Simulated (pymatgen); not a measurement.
# The Debye–Waller factor in a powder pattern: SrMgF₄

SrMgF₄ (space group Cmcm, No. 63), with a = 4.077 Å, b = 15.027 Å and c = 5.601 Å (computed by DFT). The lines were computed for Co Kα₁ radiation (1.7890 Å) by kinematic theory, once with the atoms at rest and then with B factors that average 0.91 Å², 1.81 Å² and 3.63 Å². Each pattern is scaled to its strongest line; the right panel compares each line with its height for atoms at rest, relative to the line at the lowest angle.

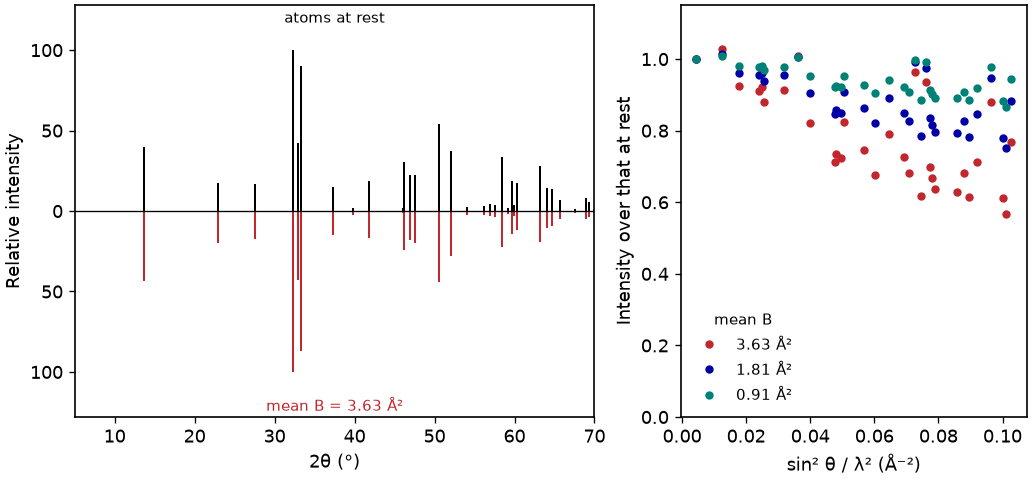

Thermal motion leaves every line where it is and weakens it by exp(−2B sin² θ/λ²), the more the higher the angle. (082) at 69.97°, the line at the highest angle that all runs share, keeps 77 % of its intensity when B averages 3.63 Å², measured against (020) at 13.67°. The formula with that mean B gives 49 %. The difference comes from the atoms' unlike B factors, which weigh differently in each line. Whether SrMgF₄ takes this structure at room conditions isn't tested here.

What the underlying runs cost (pymatgen, X-ray powder pattern, SrMgF4): 4 runs, 1.3 s each, on 1 thread of Arm Neoverse V2, shared host.
